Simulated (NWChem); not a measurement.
**Li2 (lithium dimer): PBE0/pc-1**

Wanted: a structure relaxation of Li2 (lithium dimer). 

Program for the calculation: NWChem 7.3.0.

3 further runs of the same task are left out: 1 that didn't finish, 2 set aside as unsound or not needed.

**Measured values to compare with.**

Huber and Herzberg, Constants of Diatomic Molecules quotes, for the gas: bond length 2.6729 Å.

The runs below are set against these values where they give the same quantity.

## (1) The molecule

Li2 has 2 atoms, charge 0, and is taken as a singlet. SMILES: `[Li][Li]`. All atoms were displaced at random from a relaxed shape. The run starts from this shape.

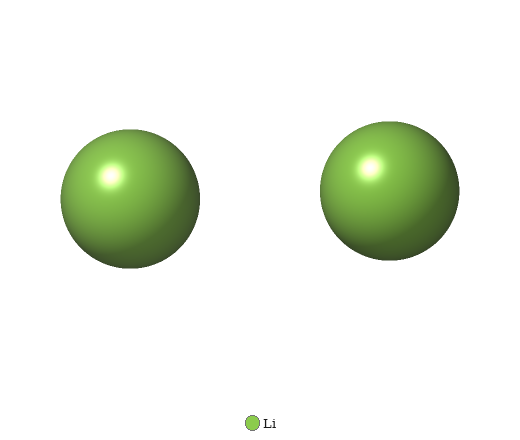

The structure, seen from a chosen angle (lithium green).

## (2) A geometry optimisation at PBE0/pc-1

File li2.nw:

```
start li2
title "Li2 PBE0"
memory stack 880 mb heap 220 mb global 1100 mb
charge 0

geometry units angstrom noautosym
Li    0.112889    0.002263   -0.018131
Li   -0.035341   -0.021002    2.712899
end

basis spherical bse
* library pc-1
end

dft
xc pbe0
grid fine
direct
print low
end

driver
maxiter 60
xyz li2
end

task dft optimize
```

Started as:

```sh
nwchem li2.nw > li2.out
```

Log:

```text
Northwest Computational Chemistry Package (NWChem) 7.3.0
             --------------------------------------------------------

           Job information
           ---------------

    nwchem branch   = 7.3.0
    use scalapack   = T
    input           = li2.nw
    prefix          = li2.
    data base       = ./li2.db
    status          = startup
    nproc           =        1

           Memory information
           ------------------

    heap     =     28835834 doubles =      220.0 Mbytes
    stack    =    115343359 doubles =      880.0 Mbytes
    global   =    144179200 doubles =     1100.0 Mbytes (distinct from heap & stack)
    total    =    288358393 doubles =     2200.0 Mbytes
    verify   = yes
    hardfail = no

           Directory information
           ---------------------

  0 permanent = .
  0 scratch   = .

                                NWChem Input Module
                                -------------------

                                     Li2 PBE0
                                     --------

 Scaling coordinates for geometry "geometry" by  1.889725989
 (inverse scale =  0.529177249)

          ------
          auto-z
          ------
  no constraints, skipping    0.0000000000000000
  no constraints, skipping    0.0000000000000000

                             Geometry "geometry" -> ""
                             -------------------------

 Output coordinates in angstroms (scale by  1.889725989 to convert to a.u.)

  No.       Tag          Charge          X              Y              Z
 ---- ---------------- ---------- -------------- -------------- --------------
    1 Li                   3.0000     0.07411500     0.01163250    -1.36551500
    2 Li                   3.0000    -0.07411500    -0.01163250     1.36551500

      Atomic Mass
      -----------

      Li                 7.016000

 Effective nuclear repulsion energy (a.u.)       1.7412564410

            Nuclear Dipole moment (a.u.)
            ----------------------------
        X                 Y               Z
 ---------------- ---------------- ----------------
     0.0000000000     0.0000000000     0.0000000000

                                Z-matrix (autoz)
                                --------

 Units are Angstrom for bonds and degrees for angles

      Type          Name      I     J     K     L     M      Value
      ----------- --------  ----- ----- ----- ----- ----- ----------
    1 Stretch                  1     2                       2.73515

            XYZ format geometry
            -------------------
     2
 geometry
 Li                    0.07411500     0.01163250    -1.36551500
 Li                   -0.07411500    -0.01163250     1.36551500

 ==============================================================================
                                internuclear distances
 ------------------------------------------------------------------------------
       center one      |      center two      | atomic units |  angstroms
 ------------------------------------------------------------------------------
    2 Li               |   1 Li               |     5.16868  |     2.73515
 ------------------------------------------------------------------------------
                         number of included internuclear distances:          1
 ==============================================================================

 Summary of "ao basis" -> "" (spherical)
 ------------------------------------------------------------------------------
       Tag                 Description            Shells   Functions and Types
 ---------------- ------------------------------  ------  ---------------------
 *                            pc-1                    on all atoms

                           NWChem Geometry Optimization
                           ----------------------------

                                     Li2 PBE0

  no constraints, skipping    0.0000000000000000
 maximum gradient threshold         (gmax) =   0.000450
 rms gradient threshold             (grms) =   0.000300
 maximum cartesian step threshold   (xmax) =   0.001800
 rms cartesian step threshold       (xrms) =   0.001200
 fixed trust radius                (trust) =   0.300000
 maximum step size to saddle      (sadstp) =   0.100000
 energy precision                  (eprec) =   5.0D-06
 maximum number of steps          (nptopt) =   60
 initial hessian option           (inhess) =    0
 line search option               (linopt) =    1
 hessian update option            (modupd) =    1
 saddle point option              (modsad) =    0
 initial eigen-mode to follow     (moddir) =    0
 initial variable to follow       (vardir) =    0
 follow first negative mode     (firstneg) =    T
 apply conjugacy                    (opcg) =    F
 source of zmatrix                         =   autoz

          -------------------
          Energy Minimization
          -------------------

 Names of Z-matrix variables
    1

 Variables with the same non-blank name are constrained to be equal

 Using diagonal initial Hessian
 Scaling for Hessian diagonals: bonds = 1.00  angles = 0.25  torsions = 0.10

          --------
          Step   0
          --------

                         Geometry "geometry" -> "geometry"
                         ---------------------------------

 Output coordinates in angstroms (scale by  1.889725989 to convert to a.u.)

  No.       Tag          Charge          X              Y              Z
 ---- ---------------- ---------- -------------- -------------- --------------
    1 Li                   3.0000     0.07411500     0.01163250    -1.36551500
    2 Li                   3.0000    -0.07411500    -0.01163250     1.36551500

      Atomic Mass
      -----------

      Li                 7.016000

 Effective nuclear repulsion energy (a.u.)       1.7412564410

            Nuclear Dipole moment (a.u.)
            ----------------------------
        X                 Y               Z
 ---------------- ---------------- ----------------
     0.0000000000     0.0000000000     0.0000000000

                                 NWChem DFT Module
                                 -----------------

                                     Li2 PBE0

                      Basis "ao basis" -> "ao basis" (spherical)
                      -----
  [basis functions not shown]

 Summary of "ao basis" -> "ao basis" (spherical)
 ------------------------------------------------------------------------------
       Tag                 Description            Shells   Functions and Types
 ---------------- ------------------------------  ------  ---------------------
 Li                           pc-1                   5        9   3s2p

  Caching 1-el integrals
   Time after variat. SCF:      0.1
   Time prior to 1st pass:      0.1

           Memory utilization after 1st SCF pass:
           Heap Space remaining (MW):        0.00                  69
          Stack Space remaining (MW):      115.34           115343140

   convergence    iter        energy       DeltaE   RMS-Dens  Diis-err    time
 ---------------- ----- ----------------- --------- --------- ---------  ------
 d= 0,ls=0.0,diis     1    -14.9543921235 -1.67D+01  8.34D-03  7.94D-03     0.1
 d= 0,ls=0.0,diis     2    -14.9564760567 -2.08D-03  1.71D-03  2.69D-04     0.2
 d= 0,ls=0.0,diis     3    -14.9565182800 -4.22D-05  3.80D-04  1.25D-05     0.2
 d= 0,ls=0.0,diis     4    -14.9565228747 -4.59D-06  5.27D-05  1.06D-07     0.3
 d= 0,ls=0.0,diis     5    -14.9565229065 -3.18D-08  3.84D-06  1.39D-10     0.3

         Total DFT energy =      -14.956522906477
      One electron energy =      -23.074110083075
           Coulomb energy =       10.025386011284
    Exchange-Corr. energy =       -3.649055275698
 Nuclear repulsion energy =        1.741256441012

 Numeric. integr. density =        6.000000000038

     Total iterative time =      0.3s

                         DFT ENERGY GRADIENTS

    atom               coordinates                        gradient
                 x          y          z           x          y          z
   1 Li      0.140057   0.021982  -2.580449   -0.000016  -0.000003   0.000295
   2 Li     -0.140057  -0.021982   2.580449    0.000016   0.000003  -0.000295

  no constraints, skipping    0.0000000000000000

@ ---- ---------------- -------- -------- -------- -------- -------- --------
@    0     -14.95652291  0.0D+00  0.00030  0.00030  0.00000  0.00000      0.4
                                     ok       ok       ok       ok

                                Z-matrix (autoz)
                                --------

 Units are Angstrom for bonds and degrees for angles

      Type          Name      I     J     K     L     M      Value     Gradient
      ----------- --------  ----- ----- ----- ----- ----- ---------- ----------
    1 Stretch                  1     2                       2.73515   -0.00030

  no constraints, skipping    0.0000000000000000
  no constraints, skipping    0.0000000000000000
  no constraints, skipping    0.0000000000000000

                                 NWChem DFT Module
                                 -----------------

                                     Li2 PBE0

  Caching 1-el integrals
   Time after variat. SCF:      0.4
   Time prior to 1st pass:      0.4

           Memory utilization after 1st SCF pass:
           Heap Space remaining (MW):        0.00                  69
          Stack Space remaining (MW):      115.34           115343140

   convergence    iter        energy       DeltaE   RMS-Dens  Diis-err    time
 ---------------- ----- ----------------- --------- --------- ---------  ------
 d= 0,ls=0.0,diis     1    -14.9565233042 -1.67D+01  8.12D-06  2.47D-09     0.5
 d= 0,ls=0.0,diis     2    -14.9565233055 -1.25D-09  1.55D-06  2.30D-10     0.5

         Total DFT energy =      -14.956523305494
      One electron energy =      -23.073112994256
           Coulomb energy =       10.024818409879
    Exchange-Corr. energy =       -3.649013600482
 Nuclear repulsion energy =        1.740784879366

 Numeric. integr. density =        5.999999999943

     Total iterative time =      0.1s

 Line search:
     step= 1.00 grad=-4.1D-07 hess= 1.4D-08 energy=    -14.956523 mode=accept
 new step= 1.00                   predicted energy=    -14.956523
  no constraints, skipping    0.0000000000000000
  no constraints, skipping    0.0000000000000000
  no constraints, skipping    0.0000000000000000

          --------
          Step   1
          --------

                         Geometry "geometry" -> "geometry"
                         ---------------------------------

 Output coordinates in angstroms (scale by  1.889725989 to convert to a.u.)

  No.       Tag          Charge          X              Y              Z
 ---- ---------------- ---------- -------------- -------------- --------------
    1 Li                   3.0000     0.07413508     0.01163565    -1.36588490
    2 Li                   3.0000    -0.07413508    -0.01163565     1.36588490

      Atomic Mass
      -----------

      Li                 7.016000

 Effective nuclear repulsion energy (a.u.)       1.7407848794

            Nuclear Dipole moment (a.u.)
            ----------------------------
        X                 Y               Z
 ---------------- ---------------- ----------------
     0.0000000000     0.0000000000     0.0000000000

                                 NWChem DFT Module
                                 -----------------

                                     Li2 PBE0

  The DFT is already converged

         Total DFT energy =    -14.956523305494

                         DFT ENERGY GRADIENTS

    atom               coordinates                        gradient
                 x          y          z           x          y          z
   1 Li      0.140095   0.021988  -2.581148   -0.000015  -0.000002   0.000273
   2 Li     -0.140095  -0.021988   2.581148    0.000015   0.000002  -0.000273

  no constraints, skipping    0.0000000000000000

  ---- ---------------- -------- -------- -------- -------- -------- --------
@    1     -14.95652331 -4.0D-07  0.00027  0.00027  0.00040  0.00070      0.6
                                     ok       ok       ok       ok

                                Z-matrix (autoz)
                                --------

 Units are Angstrom for bonds and degrees for angles

      Type          Name      I     J     K     L     M      Value     Gradient
      ----------- --------  ----- ----- ----- ----- ----- ---------- ----------
    1 Stretch                  1     2                       2.73589   -0.00027

      ----------------------
      Optimization converged
      ----------------------

  ---- ---------------- -------- -------- -------- -------- -------- --------
@    1     -14.95652331 -4.0D-07  0.00027  0.00027  0.00040  0.00070      0.6
                                     ok       ok       ok       ok

                                Z-matrix (autoz)
                                --------

 Units are Angstrom for bonds and degrees for angles

      Type          Name      I     J     K     L     M      Value     Gradient
      ----------- --------  ----- ----- ----- ----- ----- ---------- ----------
    1 Stretch                  1     2                       2.73589   -0.00027

                         Geometry "geometry" -> "geometry"
                         ---------------------------------

 Output coordinates in angstroms (scale by  1.889725989 to convert to a.u.)

  No.       Tag          Charge          X              Y              Z
 ---- ---------------- ---------- -------------- -------------- --------------
    1 Li                   3.0000     0.07413508     0.01163565    -1.36588490
    2 Li                   3.0000    -0.07413508    -0.01163565     1.36588490

      Atomic Mass
      -----------

      Li                 7.016000

 Effective nuclear repulsion energy (a.u.)       1.7407848794

            Nuclear Dipole moment (a.u.)
            ----------------------------
        X                 Y               Z
 ---------------- ---------------- ----------------
     0.0000000000     0.0000000000     0.0000000000

                Final and change from initial internal coordinates
                --------------------------------------------------

                                Z-matrix (autoz)
                                --------

 Units are Angstrom for bonds and degrees for angles

      Type          Name      I     J     K     L     M      Value       Change
      ----------- --------  ----- ----- ----- ----- ----- ---------- ----------
    1 Stretch                  1     2                       2.73589    0.00074

 ==============================================================================
                                internuclear distances
 ------------------------------------------------------------------------------
       center one      |      center two      | atomic units |  angstroms
 ------------------------------------------------------------------------------
    2 Li               |   1 Li               |     5.17008  |     2.73589
 ------------------------------------------------------------------------------
                         number of included internuclear distances:          1
 ==============================================================================

 Task  times  cpu:        0.6s     wall:        0.6s
 Total times  cpu:        0.6s     wall:        0.6s
```

Run time: 1.1 s. Hardware: 1 thread of Intel Xeon at 2.60GHz (Ice Lake), shared host; peak memory 0.11 GiB.

## (3) Outcome

Level: PBE0/pc-1.

| quantity | value |
| --- | --- |
| total energy at the end | -14.95652 Eh |
| bond length | 2.736 Å |

In words: At the final geometry: Bond lengths: Li1–Li2 2.736 Å. The optimisation took 2 steps and changed the energy by -0.000 eV. The measured bond length is 2.673 Å (Huber and Herzberg, Constants of Diatomic Molecules); the computed value is 0.063 Å (2.4 %) too high.
